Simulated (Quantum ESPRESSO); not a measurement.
**Monolayer InSe: surface electronic structure**

Wanted: the bands by layer, the work function or ionisation potential, and valence spectra of monolayer InSe.

What experiments report for this system:
- Band energy, splitting at Gamma between upper valence band v and v1 (±3/2): 300 meV (micro-ARPES; exfoliated monolayer under graphene; 100 K; Graphene-covered monolayer; large uncertainty). “Indirect to direct gap crossover in two-dimensional InSe revealed by ARPES”, 2019, arxiv:1901.06943.

Method: DFT, PBEsol, plane waves, ultrasoft GBRV pseudopotentials, scalar-relativistic, in the first sound run; inputs show where later runs differ, in Quantum ESPRESSO 7.5.

The database entry behind the starting cell differs from later determinations by our own check (c about 1.5 % long), so it need not match the best structure at ambient conditions.

## (1) The structure

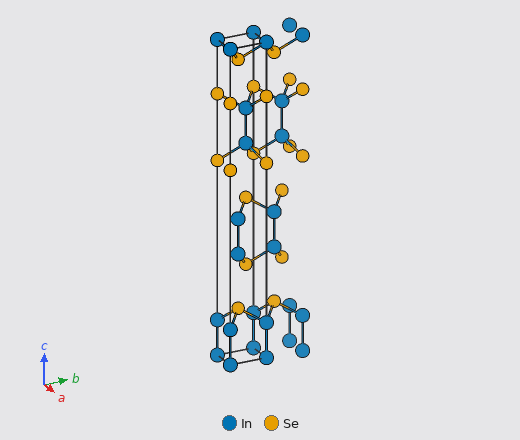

The starting structure, seen slightly off an axis (indium blue, selenium orange). 1×2×1 cells are drawn. This picture shows the conventional cell, with its axes. Bonds to atoms that aren't drawn are left out. Some periodic images of atoms are drawn too.

Structure file:

```cif
data_structure
_symmetry_space_group_name_H-M 'P 1'
_symmetry_Int_Tables_number 1
_cell_length_a 8.7503
_cell_length_b 8.7503
_cell_length_c 8.7503
_cell_angle_alpha 26.425
_cell_angle_beta 26.425
_cell_angle_gamma 26.425
_cell_volume 116.95
loop_
_atom_site_label
_atom_site_type_symbol
_atom_site_fract_x
_atom_site_fract_y
_atom_site_fract_z
_atom_site_occupancy
In1 In 0.88860 0.88860 0.88860 1
In2 In 0.00000 0.00000 0.00000 1
Se3 Se 0.17190 0.17190 0.17190 1
Se4 Se 0.38350 0.38350 0.38350 1
```

## (2) The crystal that the slab is cut from

The crystal itself, as given and without relaxation, is the reference for what the surface changes.

scf.in

```
&control
  calculation = 'scf'
  prefix = 'pes'
  outdir = './tmp'
  pseudo_dir = './pp'
  tprnfor = .true.
  tstress = .true.
/
&system
  ibrav = 0
  nat = 4
  ntyp = 2
  ecutwfc = 40.0
  ecutrho = 200.0
  occupations = 'smearing'
  nbnd = 23
  smearing = 'fd'
  degauss = 0.00147
/
&electrons
  conv_thr = 2.4e-08
  mixing_beta = 0.5
  electron_maxstep = 120
/
ATOMIC_SPECIES
In 114.8180 in_pbesol_v1.4.uspp.F.UPF
Se 78.9710 se_pbesol_v1.uspp.F.UPF
CELL_PARAMETERS angstrom
 2.000000000 1.154700538 8.440000000
 -2.000000000 1.154700538 8.440000000
 0.000000000 -2.309401077 8.440000000
ATOMIC_POSITIONS crystal
In 0.888600000 0.888600000 0.888600000
In 0.000000000 0.000000000 0.000000000
Se 0.171900000 0.171900000 0.171900000
Se 0.383500000 0.383500000 0.383500000
K_POINTS automatic
8 8 8 0 0 0
```

The run is started by

```console
OMP_NUM_THREADS=1 mpirun -n 4 pw.x -nk 4 -in scf.in > scf.out
```

The log of the run:

```text
Program PWSCF v.7.5 starts

     This program is part of the open-source Quantum ESPRESSO suite
     for quantum simulation of materials; please cite
         "P. Giannozzi et al., J. Phys.:Condens. Matter 21 395502 (2009);
         "P. Giannozzi et al., J. Phys.:Condens. Matter 29 465901 (2017);
         "P. Giannozzi et al., J. Chem. Phys. 152 154105 (2020);
          URL
     in publications or presentations arising from this work. More details at

     Parallel version (MPI & OpenMP), running on       4 processor cores
     Number of MPI processes:                 4
     Threads/MPI process:                     1

     MPI processes distributed on     1 nodes
     88132 MiB available memory on the printing compute node when the environment starts

     Current dimensions of program PWSCF are:
     Max number of different atomic species (ntypx) = 10
     Max number of k-points (npk) =  40000
     Max angular momentum in pseudopotentials (lmaxx) =  4
     Message from routine setup:
     using ibrav=0 with symmetry is DISCOURAGED, use correct ibrav instead

     K-points division:     npool     =       4
     Subspace diagonalization in iterative solution of the eigenvalue problem:
     a serial algorithm will be used

     G-vector sticks info
     --------------------
     sticks:   dense  smooth     PW     G-vecs:    dense   smooth      PW
     Sum        1929    1551    497                37643    26999    4933

     Using Slab Decomposition

     bravais-lattice index     =            0
     lattice parameter (alat)  =      16.5356  a.u.
     unit-cell volume          =     789.2047 (a.u.)^3
     number of atoms/cell      =            4
     number of atomic types    =            2
     number of electrons       =        38.00
     number of Kohn-Sham states=           23
     kinetic-energy cutoff     =      40.0000  Ry
     charge density cutoff     =     200.0000  Ry
     scf convergence threshold =      2.4E-08
     mixing beta               =       0.5000
     number of iterations used =            8  plain     mixing
     Exchange-correlation= SLA  PW   PSX  PSC
                           (   1   4  10   8   0   0   0)

     celldm(1)=  16.535582  celldm(2)=   0.000000  celldm(3)=   0.000000
     celldm(4)=   0.000000  celldm(5)=   0.000000  celldm(6)=   0.000000

     crystal axes: (cart. coord. in units of alat)
               a(1) = (   0.228565   0.131962   0.964544 )
               a(2) = (  -0.228565   0.131962   0.964544 )
               a(3) = (   0.000000  -0.263924   0.964544 )

     reciprocal axes: (cart. coord. in units 2 pi/alat)
               b(1) = (  2.187563  1.262990  0.345587 )
               b(2) = ( -2.187563  1.262990  0.345587 )
               b(3) = (  0.000000 -2.525981  0.345587 )

     PseudoPot. # 1 for In read from file:
     ./pp/in_pbesol_v1.4.uspp.F.UPF
     Pseudo is Ultrasoft + core correction, Zval = 13.0
     Generated by new atomic code, or converted to UPF format
     Using radial grid of  889 points,  6 beta functions with:
                l(1) =   0
                l(2) =   0
                l(3) =   1
                l(4) =   1
                l(5) =   2
                l(6) =   2
     Q(r) pseudized with  6 coefficients,  rinner =    1.400   1.400   1.400
                                                       1.400   1.400

     PseudoPot. # 2 for Se read from file:
     ./pp/se_pbesol_v1.uspp.F.UPF
     Pseudo is Ultrasoft + core correction, Zval =  6.0
     Generated by new atomic code, or converted to UPF format
     Using radial grid of  877 points,  6 beta functions with:
                l(1) =   0
                l(2) =   0
                l(3) =   1
                l(4) =   1
                l(5) =   2
                l(6) =   2
     Q(r) pseudized with  8 coefficients,  rinner =    1.300   1.300   1.300
                                                       1.300   1.300

     atomic species   valence    mass     pseudopotential
     In               13.00   114.81800     In( 1.00)
     Se                6.00    78.97100     Se( 1.00)

      6 Sym. Ops. (no inversion) found

   Cartesian axes

     site n.     atom                  positions (alat units)
         1        In     tau(   1) = (   0.0000000  -0.0000000   2.5712801  )
         2        In     tau(   2) = (   0.0000000   0.0000000   0.0000000  )
         3        Se     tau(   3) = (   0.0000000  -0.0000000   0.4974151  )
         4        Se     tau(   4) = (  -0.0000000  -0.0000000   1.1097073  )

     number of k points=    65  Fermi-Dirac smearing, width (Ry)=  0.0015
                       cart. coord. in units 2pi/alat
        k(    1) = (   0.0000000   0.0000000   0.0000000), wk =   0.0039062
        k(    2) = (   0.0000000  -0.3157476   0.0431983), wk =   0.0234375
        k(    3) = (   0.0000000  -0.6314951   0.0863967), wk =   0.0234375
        k(    4) = (   0.0000000  -0.9472427   0.1295950), wk =   0.0234375
        k(    5) = (  -0.0000000   1.2629903  -0.1727933), wk =   0.0117188
        k(    6) = (  -0.2734454  -0.1578738   0.0863967), wk =   0.0234375
        k(    7) = (  -0.2734454  -0.4736214   0.1295950), wk =   0.0468750
        k(    8) = (  -0.2734454  -0.7893689   0.1727933), wk =   0.0468750
        k(    9) = (  -0.2734454   1.4208641  -0.1295950), wk =   0.0468750
        k(   10) = (  -0.2734454   1.1051165  -0.0863967), wk =   0.0468750
        k(   11) = (  -0.2734454   0.7893689  -0.0431983), wk =   0.0468750
        k(   12) = (  -0.2734454   0.4736214   0.0000000), wk =   0.0234375
        k(   13) = (  -0.5468908  -0.3157476   0.1727933), wk =   0.0234375
        k(   14) = (  -0.5468908  -0.6314951   0.2159916), wk =   0.0468750
        k(   15) = (  -0.5468908   1.5787378  -0.0863967), wk =   0.0468750
        k(   16) = (  -0.5468908   1.2629903  -0.0431983), wk =   0.0468750
[...]
k(   58) = (   1.6406725   0.3157476  -0.1727933), wk =   0.0234375
        k(   59) = (   1.3672271   0.7893689  -0.1727933), wk =   0.0234375
        k(   60) = (   0.0000000   0.0000000   0.3887850), wk =   0.0078125
        k(   61) = (  -0.0000000   2.2102330   0.0863967), wk =   0.0234375
        k(   62) = (  -0.0000000   1.8944854   0.1295950), wk =   0.0234375
        k(   63) = (   1.9141179   1.1051165  -0.2159916), wk =   0.0234375
        k(   64) = (   1.9141179   0.7893689  -0.1727933), wk =   0.0234375
        k(   65) = (  -0.0000000   0.0000000  -0.5183799), wk =   0.0039062

     Dense  grid:    37643 G-vectors     FFT dimensions: (  75,  75,  75)

[...]
4.2838   4.3565   5.1444   8.3416   9.0029   9.6243  10.6708

          k =-0.5469-0.3157 0.1728 (  3394 PWs)   bands (ev):

[...]
4.1814   4.5075   5.3743   7.9247   8.3314  10.1791  10.4477

          k =-0.5469-0.6315 0.2160 (  3378 PWs)   bands (ev):

[...]
3.8441   3.9918   5.2534   8.1527   8.3597   9.8869  10.4401

          k =-0.5469 1.5787-0.0864 (  3361 PWs)   bands (ev):

[...]
3.0529   4.0819   4.7502   8.2700   8.4426   9.4953  10.6743

          k =-0.5469 1.2630-0.0432 (  3359 PWs)   bands (ev):

[...]
3.3252   4.0590   4.5459   8.0558   8.4983   9.3869  10.3988

          k =-0.5469 0.9472 0.0000 (  3374 PWs)   bands (ev):

[...]
k =-0.8203-0.4736 0.2592 (  3361 PWs)   bands (ev):

[...]
k =-0.8203 1.7366-0.0432 (  3361 PWs)   bands (ev):

[...]
k =-0.8203 1.4209 0.0000 (  3360 PWs)   bands (ev):

[...]
k = 1.0938 0.6315-0.3456 (  3372 PWs)   bands (ev):

[...]
k = 0.0000 0.0000 0.1296 (  3383 PWs)   bands (ev):

[...]
k = 0.0000-0.3157 0.1728 (  3381 PWs)   bands (ev):

[...]
k = 0.0000-0.6315 0.2160 (  3376 PWs)   bands (ev):

[...]
k =-0.0000 1.5787-0.0864 (  3354 PWs)   bands (ev):

[...]
k =-0.0000 1.2630-0.0432 (  3364 PWs)   bands (ev):

[...]
k =-0.0000 0.9472 0.0000 (  3372 PWs)   bands (ev):

[...]
k =-0.0000 0.6315 0.0432 (  3389 PWs)   bands (ev):

[...]
k =-0.2734-0.1579 0.2160 (  3392 PWs)   bands (ev):

[...]
k =-0.2734-0.4736 0.2592 (  3380 PWs)   bands (ev):

[...]
k =-0.2734 1.7366-0.0432 (  3368 PWs)   bands (ev):

[...]
k =-0.2734 1.4209 0.0000 (  3363 PWs)   bands (ev):

[...]
k =-0.2734 1.1051 0.0432 (  3369 PWs)   bands (ev):

[...]
k =-0.2734 0.7894 0.0864 (  3376 PWs)   bands (ev):

[...]
k =-0.5469-0.3157 0.3024 (  3391 PWs)   bands (ev):

[...]
k =-0.5469 1.8945 0.0000 (  3370 PWs)   bands (ev):

[...]
k =-0.5469 1.5787 0.0432 (  3367 PWs)   bands (ev):

[...]
k =-0.5469 1.2630 0.0864 (  3347 PWs)   bands (ev):

[...]
k =-0.5469 0.9472 0.1296 (  3362 PWs)   bands (ev):

[...]
k = 1.3672 0.7894-0.3024 (  3376 PWs)   bands (ev):

[...]
k = 1.3672 0.4736-0.2592 (  3354 PWs)   bands (ev):

[...]
k = 1.3672 0.1579-0.2160 (  3362 PWs)   bands (ev):

[...]
k = 1.3672-0.1579-0.1728 (  3360 PWs)   bands (ev):

[...]
k = 1.0938 0.6315-0.2160 (  3384 PWs)   bands (ev):

[...]
k = 1.0938 0.3157-0.1728 (  3359 PWs)   bands (ev):

[...]
k = 0.8203 0.4736-0.1296 (  3366 PWs)   bands (ev):

[...]
k = 0.0000 0.0000 0.2592 (  3389 PWs)   bands (ev):

[...]
k = 0.0000-0.3157 0.3024 (  3386 PWs)   bands (ev):

[...]
k =-0.0000 1.8945 0.0000 (  3368 PWs)   bands (ev):

[...]
k =-0.0000 1.5787 0.0432 (  3351 PWs)   bands (ev):

[...]
k =-0.0000 1.2630 0.0864 (  3368 PWs)   bands (ev):

[...]
k =-0.2734-0.1579 0.3456 (  3379 PWs)   bands (ev):

[...]
k =-0.2734 2.0524 0.0432 (  3379 PWs)   bands (ev):

[...]
k =-0.2734 1.7366 0.0864 (  3368 PWs)   bands (ev):

[...]
k =-0.2734 1.4209 0.1296 (  3363 PWs)   bands (ev):

[...]
k = 1.6407 0.9472-0.2592 (  3383 PWs)   bands (ev):

[...]
k = 1.6407 0.6315-0.2160 (  3373 PWs)   bands (ev):

[...]
k = 1.6407 0.3157-0.1728 (  3366 PWs)   bands (ev):

[...]
3.4883   3.5306   4.6320   8.0676   8.7096   9.9590  10.7570

          k = 1.3672 0.7894-0.1728 (  3365 PWs)   bands (ev):

[...]
3.8162   4.2025   4.7999   7.8505   8.1637   9.6007  10.1398

          k = 0.0000 0.0000 0.3888 (  3386 PWs)   bands (ev):

[...]
5.0281   5.0281   5.7657   6.8773   8.2208  10.4525  10.4525

          k =-0.0000 2.2102 0.0864 (  3376 PWs)   bands (ev):

[...]
4.6053   4.8618   5.9788   7.5084   8.8694   9.8829  10.5875

          k =-0.0000 1.8945 0.1296 (  3381 PWs)   bands (ev):

    -8.6105  -8.5180  -8.4789  -8.3684  -8.2936  -8.2633  -8.2496  -8.1673
    -8.1165  -8.0020  -6.7026  -6.6020   0.2145   1.7433   2.9338   3.2089
     4.1807   4.5090   5.5517   8.1376   8.5945  10.0432  10.3571

          k = 1.9141 1.1051-0.2160 (  3380 PWs)   bands (ev):

    -8.5555  -8.4280  -8.3875  -8.3729  -8.2907  -8.2831  -8.2716  -8.1540
    -8.1139  -8.0556  -7.1026  -6.9932   0.2305   1.8787   3.9574   4.1201
     4.5872   4.8822   6.0500   7.4255   8.8679   9.8723  10.5990

          k = 1.9141 0.7894-0.1728 (  3390 PWs)   bands (ev):

    -8.5872  -8.4848  -8.4727  -8.3708  -8.2882  -8.2735  -8.2591  -8.1625
    -8.1170  -8.0146  -6.8168  -6.7227   0.2571   1.8622   3.1550   3.4657
     4.1354   4.4458   5.7840   8.1896   9.1183   9.8129  10.6313

          k =-0.0000 0.0000-0.5184 (  3398 PWs)   bands (ev):

    -8.5496  -8.3765  -8.3765  -8.3023  -8.3023  -8.2789  -8.2789  -8.1322
    -8.1129  -8.1129  -7.2626  -7.1632   0.1892   1.8035   4.7976   4.7976
     5.0363   5.0363   6.1742   6.4967   8.2218  10.4410  10.4410

     the Fermi energy is     6.3356 ev

!    total energy              =    -353.11730372 Ry
     estimated scf accuracy    <          4.6E-09 Ry
     smearing contrib. (-TS)   =      -0.00000003 Ry
     internal energy E=F+TS    =    -353.11730369 Ry

     The total energy is F=E-TS. E is the sum of the following terms:
     one-electron contribution =    -138.30096994 Ry
     hartree contribution      =      93.55944262 Ry
     xc contribution           =    -133.59746010 Ry
     ewald contribution        =    -174.77831627 Ry

     convergence has been achieved in  10 iterations

     Forces acting on atoms (cartesian axes, Ry/au):

     atom    1 type  1   force =     0.00000000    0.00000000    0.01196202
     atom    2 type  1   force =    -0.00000000    0.00000000   -0.01126696
     atom    3 type  2   force =    -0.00000000    0.00000000   -0.00343821
     atom    4 type  2   force =     0.00000000   -0.00000000    0.00274315

     Total force =     0.017011     Total SCF correction =     0.000379

     Computing stress (Cartesian axis) and pressure

          total   stress  (Ry/bohr**3)                   (kbar)     P=       -3.98
  -0.00000482  -0.00000000   0.00000000           -0.71       -0.00        0.00
   0.00000000  -0.00000482  -0.00000000            0.00       -0.71       -0.00
   0.00000000  -0.00000000  -0.00007154            0.00       -0.00      -10.52

     XML data file, charge density, pseudopotentials, collected wavefunctions

     Called by init_run:

     Called by electrons:

     Called by c_bands:

     Called by *egterg:

     Called by h_psi:
                                        0.00s GPU  (     747 calls)

     General routines

     Parallel routines

=------------------------------------------------------------------------------=
   JOB DONE.
=------------------------------------------------------------------------------=
```

Run time: 77 s. Hardware: 4 MPI ranks of Intel Xeon Platinum 8488C (Sapphire Rapids), shared host.

Numbers from this step:

* free energy: -4804.4057 eV
* Fermi energy: 6.336 eV
* pressure: -0.398 GPa
* gap on the k-mesh: 0.3226 eV

At this level the gap is 0.32 eV on the k-mesh of the self-consistent run, which can miss the band edges.

[end of part 1 of 6]

[Logs are printed without paths, hosts, clocks, repeated set-up lines and the standing remarks that a program may print on its own settings, such as how far it seeks lower states.]

[Hosts, paths, dates, database ids (printed as entryN), source tags and the programs' standing remarks are cut or masked in the printed files.]

[Maps of the electrostatic potential energy from the unnamed code leave out the sawtooth potential of an applied field or a dipole correction, so their vacuum need not be flat; work functions include it.]
